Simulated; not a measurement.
# Li3Pb: structure types compared, part 4 of 4

3 trial structures of Li3Pb are relaxed, then compared.

DFT PBE, scalar-relativistic, plane waves, PAW. The steps go on from the part before.

## 11. Variant: pseudopotentials.kind paw, pseudopotentials.source jth

Contents of input.yaml:

```yaml
crystal:
  lattice:
    - [4.6256269225, 0.0, 0.0]
    - [0.0, 4.6256269225, 0.0]
    - [0.0, 0.0, 3.6682945201]
  atoms:
    - { symbol: Li, position: [0.0, 0.5, 0.5] }
    - { symbol: Li, position: [0.5, 0.0, 0.5] }
    - { symbol: Li, position: [0.5, 0.5, 0.0] }
    - { symbol: Pb, position: [0.0, 0.0, 0.0] }
basis:
  ecutwfc: 420
kpoints:
  mp_grid: { grid: [12, 12, 12] }
hamiltonian:
  xc: pbe
  pseudopotentials: { kind: paw, source: jth }
scf:
  occupations: { method: gaussian, width: 0.1 }
output:
  forces: true
  eigenvalues: true
  stress: true
```

Launch:

```sh
$ dft run input.yaml --threads 1 --pin off --max-ram 2560MiB --backend cpu --events-out ev --progress --plain --runs-dir out
```

Standard output, shortened:

```text
Warning: basis.ecutwfc = 420 eV is below the records' recommended 1800 eV, and the density's cutoff is lower with it unless basis.ecutrho_ratio is high enough to keep the records' density cutoff: compare with a run at a higher cutoff
Warning: <dir> the checks of this Li dataset prove no rule for summing its radial tables, as where they were carried onto another mesh than they were made on, and Gregory's rule is taken, under which a leading mesh point left out moves its sums only by what lay on the interval it spanned. [...]
Warning: <dir> the checks of this Pb dataset prove no rule for summing its radial tables, as where they were carried onto another mesh than they were made on, and Gregory's rule is taken, under which a leading mesh point left out moves its sums only by what lay on the interval it spanned. [...]
Warning: RAYON_NUM_THREADS=1 ignored (pool sized by the plan → 1); use --threads N
[...]
SCF converged after 8 iterations
Free energy (F): -12459.162569 eV
[...]
E sigma→0 (E₀):  -12459.158760 eV
Entropy (-TS):   -0.007617 eV (-1.904 meV/atom)
Fermi energy:    5.012634 eV
[...]
--- Forces (eV/Å), atoms counted from 1 ---
  atom   1  Li     0.00000000     0.00000000     0.00000000
  atom   2  Li     0.00000000    -0.00000000     0.00000000
  atom   3  Li     0.00000000    -0.00000000     0.00000000
  atom   4  Pb     0.00000000     0.00000000     0.00000000
[...]
--- Stress (GPa, compression-positive) ---
        0.074119       0.000000       0.000000
        0.000000       0.074119       0.000000
        0.000000       0.000000       0.057020
  P = ⅓ Tr σ = 0.0684 GPa (0.684 kbar)
--- Band table (eV; the first three rows and the last of 196) ---
  k-point 0: bands = ["-41.5028", "-41.2467", "-41.2411", "-11.5044", "-11.4003", "-11.3897", "-11.3897", "-11.3666", "-4.1295", "3.8900", "3.8900", "5.2972", "7.2835", "8.6206", "10.3963", "10.3963"]
[...]
```

Run time: 17 s. Hardware: 1 thread of Arm Neoverse V1, shared host; peak memory 0.43 GiB.

```tsv
run	ending	energy change	pressure (GPa)	gap (eV)	force (eV/Å)	cycles	time
step 10	converged	-	0.0	0.00	0.00	-	3.4 min
variant	converged	not comparable	0.1	0.00	0.00	8	17 s
```

A change of potentials puts the total energy on another scale; pressure, gap, moments and forces, where computed, barely move. The cutoff is far under what these potentials recommend, so these values carry a basis error that can be large.

## 12. Relaxation repeated (candidate C)

Contents of input.yaml:

```yaml
crystal:
  lattice:
    - [4.6256269225, 0.0, 0.0]
    - [0.0, 4.6256269225, 0.0]
    - [0.0, 0.0, 3.6682945201]
  atoms:
    - { symbol: Li, position: [0.0, 0.5, 0.5] }
    - { symbol: Li, position: [0.5, 0.0, 0.5] }
    - { symbol: Li, position: [0.5, 0.5, 0.0] }
    - { symbol: Pb, position: [0.0, 0.0, 0.0] }
basis:
  ecutwfc: 420
kpoints:
  mp_grid: { grid: [10, 10, 12] }
hamiltonian:
  xc: pbe
scf:
  occupations: { method: gaussian, width: 0.1 }
output:
  forces: true
  stress: true
  eigenvalues: true
relax:
  adjacent_minimum: "off"
  f_tol: 0.01
  max_steps: 80
  cell: { stress_tol: 0.05 }
```

Launch:

```sh
$ dft run input.yaml --threads 1 --pin off --max-ram 2560MiB --backend cpu --events-out ev --progress --plain --runs-dir out
```

Standard output, shortened:

```text
Warning: RAYON_NUM_THREADS=1 ignored (pool sized by the plan → 1); use --threads N
[...]
[... 4 set-up lines as earlier in the session ...]
[...]
Crystal: 4 atoms, lattice volume = 78.488 Å³
[...]
  cell:  # Å, volume = 78.6347 Å³
    - [4.627002195017212, -1.3004369614145655e-35, 0.0]
    - [-1.3004369614145655e-35, 4.627002195017212, 0.0]
    - [0.0, 0.0, 3.6729477208419774]
  atoms:
    - { symbol: Li, position: [6.635751002608352e-35, 0.49999999999999994, 0.5] }
    - { symbol: Li, position: [0.49999999999999994, 2.6022552951405306e-36, 0.5] }
    - { symbol: Li, position: [0.49999999999999994, 0.49999999999999994, 0.0] }
    - { symbol: Pb, position: [-6.3755254730943e-35, -7.80676588542159e-36, 0.0] }
```

Run time: 39 s. Hardware: 1 thread of Arm Neoverse V1, shared host; peak memory 0.45 GiB.

Relaxation path:

```
step  E - E(step 1) (eV/cell)  largest force component (eV/Å)  pressure (GPa)  volume (Å³)
   1                   0.0000                          0.0000            0.04        78.49
   2                   0.0000                          0.0000            0.00        78.63
   3                   0.0000                          0.0000            0.00        78.63
```

Step 1 is the start. Step 3 repeats the geometry before it on a plane-wave basis chosen anew for that cell, so its energy need not be comparable with the rows above.

|  | before | after | change |
| --- | --- | --- | --- |
| a (Å) | 4.626 | 4.627 | 0.0 % |
| b (Å) | 4.626 | 4.627 | 0.0 % |
| c (Å) | 3.668 | 3.673 | +0.1 % |
| volume (Å³/atom) | 19.62 | 19.66 | +0.2 % |
| shortest distance (Å) | 2.952 | 2.954 | +0.1 % |
| space group (0.01 Å) | P4/mmm | P4/mmm | same |

Forces and stress were held to the start's 16 operations: a distortion of lower symmetry was not tested.

## 13. Ranking

This closing draws on all 4 parts. Changes of volume or cell count from the first structure of part 1.

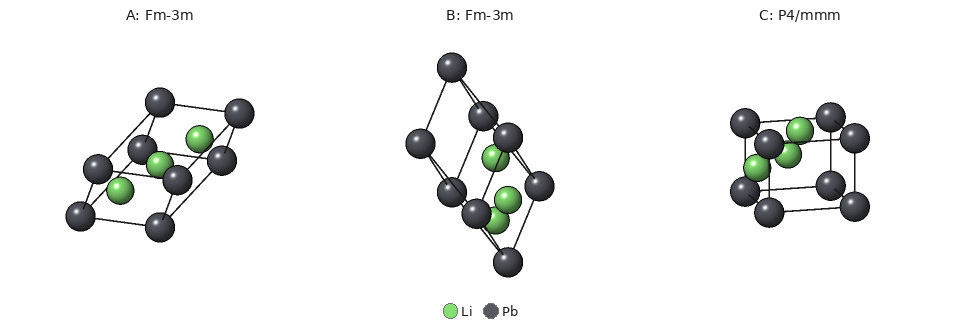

The relaxed structures, one cell each, at one scale.

Formation energies count from the elements, computed with the same settings in runs not shown here.

```
candidate                                                              start  space group at the end  atoms  volume (Å³/atom)  energy above the lowest (meV/atom)  gap on the mesh (eV)  formation energy (eV/atom)
        B  structure listed in a database for this formula (I4/mmm, No. 139)                   Fm-3m      4             18.78                                 0.0                  0.00                      -0.329
        A               structure reported for this formula (Fm-3m, No. 225)                   Fm-3m      4             18.81                                 1.0                  0.00                      -0.328
        C                                       Cu3Pd type (P4/mmm, No. 123)                  P4/mmm      4             19.66                                73.2                  0.00                      -0.256
```

In words: B and A end within 1.0 meV/atom of each other in the same space group, most likely the same structure. Other structures, not tried here, may lie lower. Candidate B ended in another space group than at the start: I4/mmm to Fm-3m. With -0.33 eV/atom the lowest lies under the elements, which doesn't yet make it stable against other compounds of them. The runs treat Pb without spin-orbit coupling.
